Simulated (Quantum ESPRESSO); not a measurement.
# Collinear magnetic orders of EuMg2Sb2 with Quantum ESPRESSO, part 2 of 2

Aim: find out which collinear order of EuMg2Sb2 costs least.

Quantum ESPRESSO 7.5; PBE with U = 6 eV on Eu f (atomic projectors); plane waves with SSSP 1.3 efficiency PBE potentials, no spin-orbit coupling.

So far, absolute magnetization (μB): step 2 (run 1 (ferro +)) 7.21.

### Step 3. Run 2, typed as antiferro q=(0,1/2,0) +−

This order needs a doubled cell of 10 atoms. The wavevector q is in fractions of the reciprocal vectors of the crystal's primitive cell, as the cells of these inputs are built from it; moments change sign between cells as cos(2π q·R).

Contents of pw.in:

```
&CONTROL
  calculation = 'scf'
  prefix = 'pwscf'
  outdir = './tmp'
  pseudo_dir = './pseudo'
  disk_io = 'nowf'
/
&SYSTEM
  ibrav = 0
  celldm(1) = 8
  nat = 10
  ntyp = 4
  ecutwfc = 50
  ecutrho = 400
  nbnd = 66
  occupations = 'smearing'
  smearing = 'fd'
  degauss = 0.00367493
  nspin = 2
  starting_magnetization(1) = 0.4118
  starting_magnetization(2) = -0.4118
  starting_magnetization(3) = 0
  starting_magnetization(4) = 0
/
&ELECTRONS
  conv_thr = 2d-08
  electron_maxstep = 150
  mixing_beta = 0.3
/
ATOMIC_SPECIES
Eu1   151.9640 Eu.paw.z_17.atompaw.wentzcovitch.v1.2.upf
Eu2   151.9640 Eu.paw.z_17.atompaw.wentzcovitch.v1.2.upf
Mg     24.3050 Mg.pbe-n-kjpaw_psl.0.3.0.UPF
Sb    121.7600 sb_pbe_v1.4.uspp.F.UPF
CELL_PARAMETERS alat
   1.1090330193897    0.0000000000000    0.0000000000000
  -1.1090330193897    1.9209015368697    0.0000000000000
   0.0000000000000    0.0000000000000    1.8245305733262
ATOMIC_POSITIONS crystal
Eu1     0.0000000000    0.0000000000    0.0000000000
Eu2     0.0000000000    0.5000000000    0.0000000000
Mg      0.3333333333    0.3333333334    0.6308000000
Mg      0.3333333333    0.8333333333    0.6308000000
Mg      0.6666666667    0.1666666666    0.3692000000
Mg      0.6666666667    0.6666666666    0.3692000000
Sb      0.6666666667    0.1666666666    0.7471000000
Sb      0.6666666667    0.6666666666    0.7471000000
Sb      0.3333333333    0.3333333334    0.2529000000
Sb      0.3333333333    0.8333333333    0.2529000000
K_POINTS automatic
8 4 4 0 0 0
HUBBARD {atomic}
U Eu1-4f 6.0000
U Eu2-4f 6.0000
```

Launch:

```console
$ OMP_NUM_THREADS=1 mpirun -n 4 pw.x -nk 4 -in pw.in > pw.out
```

The log of the run:

```text
[banner, memory and clock lines left out]
Program PWSCF v.7.5 starts

     file Eu.paw.z_17.atompaw.wentzcovitch.v1.2.upf: wavefunction(s)  6S 0P 5D 0D 4F 0F renormalized
     file Eu.paw.z_17.atompaw.wentzcovitch.v1.2.upf: wavefunction(s)  6S 0P 5D 0D 4F 0F renormalized
     file Mg.pbe-n-kjpaw_psl.0.3.0.UPF: wavefunction(s)  3S renormalized
     Message from routine setup:
     using ibrav=0 with symmetry is DISCOURAGED, use correct ibrav instead

     bravais-lattice index     =            0
     lattice parameter (alat)  =       8.0000  a.u.
     unit-cell volume          =    1990.0807 (a.u.)^3
     number of atoms/cell      =           10
     number of atomic types    =            4
     number of electrons       =       102.00
     number of Kohn-Sham states=           66
     kinetic-energy cutoff     =      50.0000  Ry
     charge density cutoff     =     400.0000  Ry
     scf convergence threshold =      2.0E-08
     mixing beta               =       0.3000
     number of iterations used =            8  plain     mixing
     Exchange-correlation=  SLA  PW   PBX  PBC
                           (   1   4   3   4   0   0   0)
     Hubbard projectors: atomic
     Hubbard parameters of DFT+U (Dudarev formulation) in eV:
     U(Eu1-4f) =  6.0000
     U(Eu2-4f) =  6.0000

     Internal variables: lda_plus_u =T, lda_plus_u_kind = 0

     Internal variables: orbital_resolved =F, hub_pot_fix =F, apply_U = F

     celldm(1)=   8.000000  celldm(2)=   0.000000  celldm(3)=   0.000000
     celldm(4)=   0.000000  celldm(5)=   0.000000  celldm(6)=   0.000000

     crystal axes: (cart. coord. in units of alat)
               a(1) = (   1.109033   0.000000   0.000000 )
               a(2) = (  -1.109033   1.920902   0.000000 )
               a(3) = (   0.000000   0.000000   1.824531 )

     reciprocal axes: (cart. coord. in units 2 pi/alat)
               b(1) = (  0.901686  0.520589 -0.000000 )
               b(2) = (  0.000000  0.520589  0.000000 )
               b(3) = (  0.000000 -0.000000  0.548086 )

     PseudoPot. # 1 for Eu read from file:
     Eu.paw.z_17.atompaw.wentzcovitch.v1.2.upf
     Pseudo is Projector augmented-wave + core cor, Zval = 17.0

     PseudoPot. # 2 for Eu read from file:
     Eu.paw.z_17.atompaw.wentzcovitch.v1.2.upf
     Pseudo is Projector augmented-wave + core cor, Zval = 17.0

     PseudoPot. # 3 for Mg read from file:
     Mg.pbe-n-kjpaw_psl.0.3.0.UPF
     Pseudo is Projector augmented-wave + core cor, Zval =  2.0

     PseudoPot. # 4 for Sb read from file:
     sb_pbe_v1.4.uspp.F.UPF
     Pseudo is Ultrasoft + core correction, Zval = 15.0

     atomic species   valence    mass     pseudopotential
     Eu1              17.00   151.96400     Eu( 1.00)
     Eu2              17.00   151.96400     Eu( 1.00)
     Mg                2.00    24.30500     Mg( 1.00)
     Sb               15.00   121.76000     Sb( 1.00)

     Starting magnetic structure
     atomic species   magnetization
     Eu1             0.412
     Eu2            -0.412
     Mg              0.000
     Sb              0.000

      4 Sym. Ops., with inversion, found

   Cartesian axes

     site n.     atom                  positions (alat units)
         1        Eu1    tau(   1) = (   0.0000000   0.0000000   0.0000000  )
         2        Eu2    tau(   2) = (  -0.5545165   0.9604508   0.0000000  )
         3        Mg     tau(   3) = (  -0.0000000   0.6403005   1.1509139  )
         4        Mg     tau(   4) = (  -0.5545165   1.6007513   1.1509139  )
         5        Mg     tau(   5) = (   0.5545165   0.3201503   0.6736167  )
         6        Mg     tau(   6) = (   0.0000000   1.2806010   0.6736167  )
         7        Sb     tau(   7) = (   0.5545165   0.3201503   1.3631068  )
         8        Sb     tau(   8) = (   0.0000000   1.2806010   1.3631068  )
         9        Sb     tau(   9) = (  -0.0000000   0.6403005   0.4614238  )
        10        Sb     tau(  10) = (  -0.5545165   1.6007513   0.4614238  )

     number of k points=    46  Fermi-Dirac smearing, width (Ry)=  0.0037
                       cart. coord. in units 2pi/alat
        k(    1) = (   0.0000000   0.0000000   0.0000000), wk =   0.0078125
        k(    2) = (   0.0000000   0.0000000   0.1370215), wk =   0.0156250
        k(    3) = (   0.0000000   0.0000000  -0.2740431), wk =   0.0078125
        k(    4) = (   0.0000000   0.1301472   0.0000000), wk =   0.0156250
        k(    5) = (   0.0000000   0.1301472   0.1370215), wk =   0.0156250
        [... 41 further k-points ...]

     Dense  grid:   268797 G-vectors     FFT dimensions: (  60, 120,  96)

     Smooth grid:    95099 G-vectors     FFT dimensions: (  40,  80,  72)

     Generating pointlists ...
     new r_m :   0.3256 (alat units)  2.6045 (a.u.) for type    1
     new r_m :   0.3256 (alat units)  2.6045 (a.u.) for type    2
     new r_m :   0.2782 (alat units)  2.2260 (a.u.) for type    3
     new r_m :   0.2782 (alat units)  2.2260 (a.u.) for type    4

     Initial potential from superposition of free atoms

     starting charge      97.9868, renormalised to     102.0000

     STARTING HUBBARD OCCUPATIONS:

     =================== HUBBARD OCCUPATIONS ===================
     ------------------------ ATOM    1 ------------------------
     Tr[ns(  1)] (up, down, total) =   6.00000  0.00000  6.00000
     Atomic magnetic moment for atom   1 =   6.00000
     [... lines left out ...]
     ------------------------ ATOM    2 ------------------------
     Tr[ns(  2)] (up, down, total) =   0.00000  6.00000  6.00000
     Atomic magnetic moment for atom   2 =  -6.00000
     [... lines left out ...]
     Number of occupied Hubbard levels =   12.0000

     Atomic wfc used for Hubbard projectors are NOT orthogonalized

     Starting wfcs are  116 randomized atomic wfcs
     Checking if some PAW data can be deallocated...

     Self-consistent Calculation

     iteration #  1     ecut=    50.00 Ry     beta= 0.30
     Davidson diagonalization with overlap
     ethr =  1.00E-02,  avg # of iterations =  5.2

     =================== HUBBARD OCCUPATIONS ===================
     ------------------------ ATOM    1 ------------------------
     Tr[ns(  1)] (up, down, total) =   6.80513  0.00725  6.81238
     Atomic magnetic moment for atom   1 =   6.79788
     [... lines left out ...]
     ------------------------ ATOM    2 ------------------------
     Tr[ns(  2)] (up, down, total) =   0.00706  5.88952  5.89659
     Atomic magnetic moment for atom   2 =  -5.88246
     [... lines left out ...]
     Number of occupied Hubbard levels =   12.7090

     total energy              =   -2158.75121688 Ry
     estimated scf accuracy    <       3.75940378 Ry

     total magnetization       =     0.86 Bohr mag/cell
     absolute magnetization    =    13.52 Bohr mag/cell

     iteration #  2     ecut=    50.00 Ry     beta= 0.30
     Davidson diagonalization with overlap
     ethr =  3.69E-03,  avg # of iterations =  3.9

     total energy              =   -2159.59503342 Ry
     estimated scf accuracy    <       1.72823624 Ry

     total magnetization       =    -0.08 Bohr mag/cell
     absolute magnetization    =    15.27 Bohr mag/cell

     [... further iterations left out ...]

     iteration # 13     ecut=    50.00 Ry     beta= 0.30
     Davidson diagonalization with overlap
     ethr =  2.82E-10,  avg # of iterations =  6.3

     total energy              =   -2159.86194014 Ry
     estimated scf accuracy    <       0.00000004 Ry

     total magnetization       =    -0.00 Bohr mag/cell
     absolute magnetization    =    14.36 Bohr mag/cell

     iteration # 14     ecut=    50.00 Ry     beta= 0.30
     Davidson diagonalization with overlap
     ethr =  4.27E-11,  avg # of iterations =  7.6

     Magnetic moment per site  (integrated on atomic sphere of radius R)
     atom   1 (R=0.326)  charge= 15.1716  magn=  6.9424
     atom   2 (R=0.326)  charge= 15.1716  magn= -6.9424
     atom   3 (R=0.278)  charge=  0.7393  magn= -0.0040
     atom   4 (R=0.278)  charge=  0.7393  magn=  0.0039
     atom   5 (R=0.278)  charge=  0.7393  magn=  0.0039
     atom   6 (R=0.278)  charge=  0.7393  magn= -0.0040
     atom   7 (R=0.278)  charge= 12.7316  magn= -0.0051
     atom   8 (R=0.278)  charge= 12.7316  magn=  0.0051
     atom   9 (R=0.278)  charge= 12.7316  magn=  0.0051
     atom  10 (R=0.278)  charge= 12.7316  magn= -0.0051

     End of self-consistent calculation

     =================== HUBBARD OCCUPATIONS ===================
     ------------------------ ATOM    1 ------------------------
     Tr[ns(  1)] (up, down, total) =   6.94699  0.00838  6.95536
     Atomic magnetic moment for atom   1 =   6.93861
     [... lines left out ...]
     ------------------------ ATOM    2 ------------------------
     Tr[ns(  2)] (up, down, total) =   0.00838  6.94699  6.95536
     Atomic magnetic moment for atom   2 =  -6.93861
     [... lines left out ...]
     Number of occupied Hubbard levels =   13.9107

     [... lines left out ...]
     the Fermi energy is     7.6804 ev

!    total energy              =   -2159.86194026 Ry
     estimated scf accuracy    <       0.00000001 Ry
     smearing contrib. (-TS)   =      -0.00000416 Ry
     internal energy E=F+TS    =   -2159.86193609 Ry

     The total energy is F=E-TS. E is the sum of the following terms:
     one-electron contribution =    -683.28038026 Ry
     hartree contribution      =     396.90538927 Ry
     xc contribution           =    -225.78427213 Ry
     ewald contribution        =    -609.20544186 Ry
     Hubbard energy            =       0.02688419 Ry
     one-center paw contrib.   =   -1038.52411530 Ry

     total magnetization       =    -0.00 Bohr mag/cell
     absolute magnetization    =    14.36 Bohr mag/cell

     convergence has been achieved in  14 iterations
```

It took 15 min on 4 MPI ranks of Arm Neoverse V1, shared host; peak memory 4.7 GiB.

Spin moment in the atom's sphere by atom:

| atom | spin moment in the atom's sphere (μB) |
| --- | --- |
| Eu1 | 6.94 |
| Eu2 | -6.94 |
| Mg3 | 0.00 |
| Mg4 | 0.00 |
| Mg5 | 0.00 |
| Mg6 | 0.00 |
| Sb7 | -0.01 |
| Sb8 | 0.01 |
| Sb9 | 0.01 |
| Sb10 | -0.01 |

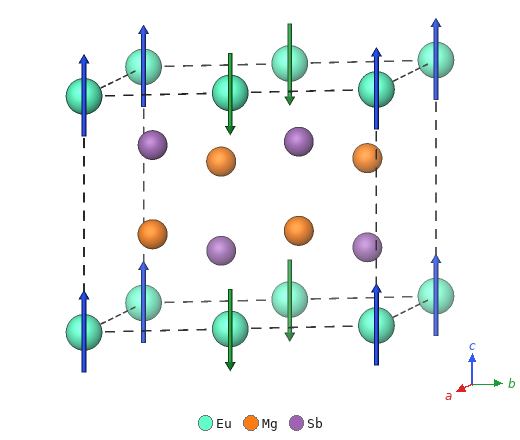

Spin moment in the atom's sphere as arrows, the longest 6.94 μB. Up and down stand for the sign. Arrows give size and sign along the axis of quantisation, drawn up and down the page. The two directions have two colours. Some periodic images of atoms are drawn too.

Numbers from this step:

```yaml
smearing_term_ts: 5.67e-5 eV
magnetization: 0 μB
absolute_magnetization: 14.36 μB
final_state: antiferromagnetic
```

### Step 4. Run 3, typed as no spin polarisation

Contents of pw.in:

```
&CONTROL
  calculation = 'scf'
  prefix = 'pwscf'
  outdir = './tmp'
  pseudo_dir = './pseudo'
  disk_io = 'nowf'
/
&SYSTEM
  ibrav = 0
  celldm(1) = 8
  nat = 5
  ntyp = 3
  ecutwfc = 50
  ecutrho = 400
  nbnd = 35
  occupations = 'smearing'
  smearing = 'fd'
  degauss = 0.00367493
/
&ELECTRONS
  conv_thr = 1d-08
  electron_maxstep = 150
  mixing_beta = 0.3
/
ATOMIC_SPECIES
Eu    151.9640 Eu.paw.z_17.atompaw.wentzcovitch.v1.2.upf
Mg     24.3050 Mg.pbe-n-kjpaw_psl.0.3.0.UPF
Sb    121.7600 sb_pbe_v1.4.uspp.F.UPF
CELL_PARAMETERS alat
   1.1090330193897    0.0000000000000    0.0000000000000
  -0.5545165096949    0.9604507684349    0.0000000000000
   0.0000000000000    0.0000000000000    1.8245305733262
ATOMIC_POSITIONS crystal
Eu      0.0000000000    0.0000000000    0.0000000000
Mg      0.3333333333    0.6666666667    0.6308000000
Mg      0.6666666667    0.3333333333    0.3692000000
Sb      0.6666666667    0.3333333333    0.7471000000
Sb      0.3333333333    0.6666666667    0.2529000000
K_POINTS automatic
8 8 4 0 0 0
HUBBARD {atomic}
U Eu-4f 6.0000
```

The log of the run:

```text
     [... lines left out ...]
Program PWSCF v.7.5 starts
     [... lines left out ...]
     number of atoms/cell      =            5
     [... lines left out ...]
     number of electrons       =        51.00
     number of Kohn-Sham states=           35
     kinetic-energy cutoff     =      50.0000  Ry
     charge density cutoff     =     400.0000  Ry
     scf convergence threshold =      1.0E-08
     [... lines left out ...]
     12 Sym. Ops., with inversion, found
     [... lines left out ...]
     number of k points=    35  Fermi-Dirac smearing, width (Ry)=  0.0037
     [... lines left out ...]
     iteration # 75     ecut=    50.00 Ry     beta= 0.30
     [... lines left out ...]
     Tr[ns(  1)] =   6.26446
     [... lines left out ...]
     the Fermi energy is     8.4710 ev
!    total energy              =   -1079.29932340 Ry
     estimated scf accuracy    <          6.5E-10 Ry
     smearing contrib. (-TS)   =      -0.00488765 Ry
     [... lines left out ...]
     convergence has been achieved in  75 iterations
```

It took 5.8 min on 4 MPI ranks; peak memory 1.8 GiB; 23 min of CPU time.

Numbers from this step:

```yaml
smearing_term_ts: 0.06650 eV
final_state: non-magnetic (no spin polarisation)
```

### Step 5. What a mistake does

One input was spoiled on purpose, to see how the program answers.

pw.in, as its differences from that of step 4:

```diff
@@ -9,3 +9,2 @@
   ibrav = 0
-  celldm(1) = 8
   nat = 5
@@ -14,3 +13,3 @@
   ecutrho = 400
-  nbnd = 35
+  nbnd = 39
   occupations = 'smearing'
@@ -18,6 +17,9 @@
   degauss = 0.00367493
-/
+  nspin = 2
+  starting_magnetization(1) = 0.4118
+  starting_magnetization(2) = 0
+  starting_magnetization(3) = 0
 &ELECTRONS
   conv_thr = 1d-08
-  electron_maxstep = 150
+  electron_maxstep = 50
   mixing_beta = 0.3
@@ -28,6 +30,6 @@
 Sb    121.7600 sb_pbe_v1.4.uspp.F.UPF
-CELL_PARAMETERS alat
-   1.1090330193897    0.0000000000000    0.0000000000000
-  -0.5545165096949    0.9604507684349    0.0000000000000
-   0.0000000000000    0.0000000000000    1.8245305733262
+CELL_PARAMETERS angstrom
+   4.6950000000    0.0000000000    0.0000000000
+  -2.3475000000    4.0659892708    0.0000000000
+   0.0000000000    0.0000000000    7.7240000000
 ATOMIC_POSITIONS crystal
```

The log of the run:

```text
     [... lines left out ...]
Program PWSCF v.7.5 starts
     Error in routine  read_namelists (1):
      bad line in namelist &system: "&ELECTRONS" (error could be in the previous line)
 %%%%%%%%%%%%%%%%%%%%%%%%%%%%%%%%%%%%%%%%%%%%%%%%%%%%%%%%%%%%%%%%%%%%%%%%%%%%%%
     stopping ...
```

Elapsed: 0.5 s, on 4 MPI ranks; peak memory 0.05 GiB.

The program refused the input before any cycle.

The program's message: “read_namelists (1): bad line in namelist &system: "&ELECTRONS" (error could be in the previous line)”

The fault put into the input: a namelist without its slash.

### Step 6. Energies of the orders

An order is kept where moments of 0.15 μB or more survive with the typed signs; meshes match where a doubled cell samples the same k points as the first cell.

Orders:

| start | final state | typed order kept | energy over the lowest (meV a seeded atom) | largest site moment (μB) | net moment (μB a cell of the first run) | mesh matched | CPU time (s) |
| --- | --- | --- | --- | --- | --- | --- | --- |
| ferro + | ferromagnetic | yes | 0 | 6.94 | 7 | yes | 608.1 |
| antiferro q=(0,1/2,0) +- | antiferromagnetic | yes | 0.9132 | 6.942 | 0 | yes | 3514 |
| no spin polarisation | non-magnetic | - | 8595 | 0 | 0 | yes | 1398 |

### Step 7. Occupations of the corrected shells in the lowest state

Occupations of the Hubbard shells:

| block | type | shell | spin | electrons | occupation numbers |
| --- | --- | --- | --- | --- | --- |
| 1 | Eu | 4f | up | 6.946 | 0.991 0.991 0.992 0.993 0.993 0.994 0.994 |
| 1 | Eu | 4f | down | 0.0085 | 0.000 0.001 0.001 0.001 0.002 0.002 0.002 |

### Step 8. Summary of results

```json
{
 "lowest state found": "ferromagnetic (from ferro +)",
 "largest site moment": "6.94 μB",
 "next state with moments": "antiferromagnetic, 0.913 meV a seeded atom higher",
 "state without moments (under the same U)": "8595 meV a seeded atom higher"
}
```

**Reading.** The two lowest states lie so close that the mesh, the smearing, the functional or spin–orbit coupling could swap them. Under a U the spinless run pays the Hubbard penalty of a partly filled shell, so its energy overstates what forming the moments gains. Only these 3 starts were compared; other wavevectors, canted and longer-period orders were not. The 4f shell is half filled, so the spin-only picture is fair.

[Logs and program files are shortened in this print: banners, set-up blocks, solver, clock and traceback lines can be left out without a mark of their own.]

[Logs are printed without paths, hosts, clocks, repeated set-up lines and the standing remarks that a program may print on its own settings, such as how far it seeks lower states.]

[Hosts, paths, dates, database ids (printed as entryN), source tags and the programs' standing remarks are cut or masked in the printed files.]

[Where a cell is said to come from a database of computed structures, the database is the Materials Project.]
